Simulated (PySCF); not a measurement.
# PBE0/SBKJC (core potential) run of SiH2 (SMILES [SiH2])

Aim: the vertical singlet–triplet gap of SiH2 at PBE0/SBKJC (core potential), from 2 runs. The job is set up through a Python script.

Program for the calculation: PySCF 2.14.0.

8 further runs of the same task are left out: 8 set aside as unsound or not needed.

### 1 The molecule

SiH2: 3 atoms, total charge 0, spin state singlet. SMILES: `[SiH2]`. Geometry: relaxed at PBE0-D4/def2-TZVP.

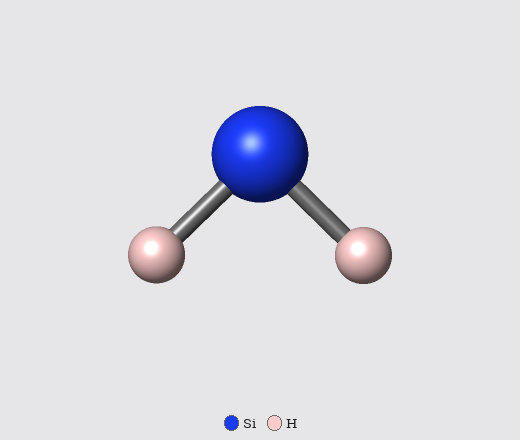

Viewed from a chosen angle; silicon blue, hydrogen pink.

### 2 A single-point energy at PBE0/SBKJC (core potential)

File calc.py:

```python
# [SiH2]
from pyscf import gto, dft

mol = gto.M(
    atom='''
Si  -0.491200   0.468600  -0.213600
H    0.840300   0.578600   0.522500
H   -0.349100  -1.047200  -0.308900
''',
    verbose=4,
    max_memory=1860,
    basis='sbkjc',
    ecp={'Si': 'sbkjc'},
)

mf = dft.RKS(mol, xc='pbe0')
mf.conv_tol = 1e-10
mf.grids.level = 5
mf.kernel()
if not mf.converged:
    mf = mf.newton().run(mf.mo_coeff, mf.mo_occ)

etot = mf.e_tot
print('E(%s) = %.9f' % ('PBE0', etot))
```

On the command line:

```sh
OMP_NUM_THREADS=1 python calc.py
```

Output:

```text
PySCF version 2.14.0

[INPUT] num. atoms = 3
[INPUT] num. electrons = 6
[INPUT] charge = 0
[INPUT] spin (= nelec alpha-beta = 2S) = 0
[INPUT] symmetry False subgroup None
[INPUT] Mole.unit = angstrom
[INPUT] Symbol           X                Y                Z      unit          X                Y                Z       unit  Magmom
[INPUT]  1 Si    -0.491200000000   0.468600000000  -0.213600000000 AA   -0.928233472386   0.885525661971  -0.403645500207 Bohr   0.0
[INPUT]  2 H      0.840300000000   0.578600000000   0.522500000000 AA    1.587936862472   1.093395535673   0.987381900085 Bohr   0.0
[INPUT]  3 H     -0.349100000000  -1.047200000000  -0.308900000000 AA   -0.659703390086  -1.978921197645  -0.583736399878 Bohr   0.0

nuclear repulsion = 3.01808854715527
number of shells = 8
number of NR pGTOs = 22
number of NR cGTOs = 12
basis = sbkjc
ecp = {'Si': 'sbkjc'}

******** <class 'pyscf.dft.rks.RKS'> ********
method = RKS
initial guess = minao
damping factor = 0
level_shift factor = 0
DIIS = <class 'pyscf.scf.diis.CDIIS'>
diis_start_cycle = 1
diis_space = 8
diis_damp = 0
SCF conv_tol = 1e-10
SCF conv_tol_grad = None
SCF max_cycles = 50
direct_scf = True
direct_scf_tol = 1e-13
XC library pyscf.dft.libxc version 7.0.0
    S. Lehtola, C. Steigemann, M. J.T. Oliveira, and M. A.L. Marques.,  SoftwareX 7, 1–5 (2018)
XC functionals = pbe0
radial grids:
    Treutler-Ahlrichs [JCP 102, 346 (1995); DOI:10.1063/1.469408] (M4) radial grids

becke partition: Becke, JCP 88, 2547 (1988); DOI:10.1063/1.454033
pruning grids: <function nwchem_prune>
grids dens level: 5
symmetrized grids: False
atomic radii adjust function: <function treutler_atomic_radii_adjust>
small_rho_cutoff = 0
Set gradient conv threshold to 1e-05
Initial guess from minao.
tot grids = 90632
init E= -4.51639836738287
  HOMO = -0.169090063397514  LUMO = -0.0720596476483565  gap/eV = 2.64033
cycle= 1 E= -4.93882461066198  delta_E= -0.422  |g|= 0.156  |ddm|= 1.85
  HOMO = -0.272137061080302  LUMO = -0.147192819927907  gap/eV = 3.39991
cycle= 2 E= -4.94914035251692  delta_E= -0.0103  |g|= 0.0798  |ddm|= 0.462
  HOMO = -0.246305510547062  LUMO = -0.121473092448922  gap/eV = 3.39686
cycle= 3 E= -4.95269103768206  delta_E= -0.00355  |g|= 0.00434  |ddm|= 0.176
  HOMO = -0.245722065285988  LUMO = -0.120193171157301  gap/eV = 3.41582
cycle= 4 E= -4.95270090820691  delta_E= -9.87e-06  |g|= 0.000123  |ddm|= 0.00792
  HOMO = -0.245856795717005  LUMO = -0.120276042982953  gap/eV = 3.41723
cycle= 5 E= -4.95270092194815  delta_E= -1.37e-08  |g|= 1.23e-05  |ddm|= 0.000519
  HOMO = -0.245842938569354  LUMO = -0.12026555688893  gap/eV = 3.41713
cycle= 6 E= -4.95270092201048  delta_E= -6.23e-11  |g|= 8.27e-07  |ddm|= 3.65e-05
  HOMO = -0.245843265915079  LUMO = -0.12026586193227  gap/eV = 3.41714
Extra cycle  E= -4.95270092201072  delta_E= -2.42e-13  |g|= 3.97e-07  |ddm|= 2.31e-06
converged SCF energy = -4.95270092201072
E(PBE0) = -4.952700922
```

Run time: 0.9 s. Hardware: 1 thread of Arm Neoverse V2, shared host; peak memory 0.15 GiB.

### 3 The triplet

File input.py:

```python
from pyscf import gto, dft

molecule = gto.M(
    atom='''
Si    -0.928233     0.885526    -0.403646
H      1.587937     1.093396     0.987382
H     -0.659703    -1.978921    -0.583736
''',
    max_memory=1860,
    verbose=3,
    spin=2,
    unit='bohr',
    basis='sbkjc',
    ecp={'Si': 'sbkjc'},
)

mf = dft.UKS(molecule, xc='pbe0')
mf.grids.level = 5
mf.conv_tol = 1e-10
mf.kernel()
if not mf.converged:
    mf = mf.newton().run(mf.mo_coeff, mf.mo_occ)

e_final = mf.e_tot
print('E = %.10f Eh' % e_final)
```

On the command line:

```sh
OMP_NUM_THREADS=1 python input.py
```

Output:

```text
WARN: HOMO -0.0720596470389768 >= LUMO -0.169090067235913

converged SCF energy = -4.92153709527396  <S^2> = 2.001926  2S+1 = 3.0012837
E = -4.9215370953 Eh
```

Wall time 1.4 s (1 thread of Arm Neoverse V2, shared host); peak memory 0.16 GiB.

### 4 Summary of results

Level: PBE0/SBKJC (core potential).

| quantity | value |
| --- | --- |
| singlet: total energy | -4.95270 Eh |
| singlet: dipole moment | 1.27 D |
| singlet: HOMO energy | -6.69 eV |
| singlet: LUMO energy | -3.27 eV |
| singlet: HOMO–LUMO gap | 3.42 eV |
| triplet: total energy | -4.92154 Eh |
| triplet: dipole moment | 0.34 D |
| triplet: HOMO energy (highest over α and β) | -5.82 eV |
| triplet: LUMO energy (lowest over α and β) | -3.94 eV |
| triplet: ⟨S²⟩ | 2.002 |
| vertical energy of the triplet above the singlet | 0.848 eV |

What this shows: At this shape the triplet lies 0.85 eV (81.8 kJ/mol) above the singlet. Mulliken charges (singlet) run from -0.12 on H2 to +0.24 on Si1. Mulliken charges (triplet) run from -0.04 on H2 to +0.08 on Si1.
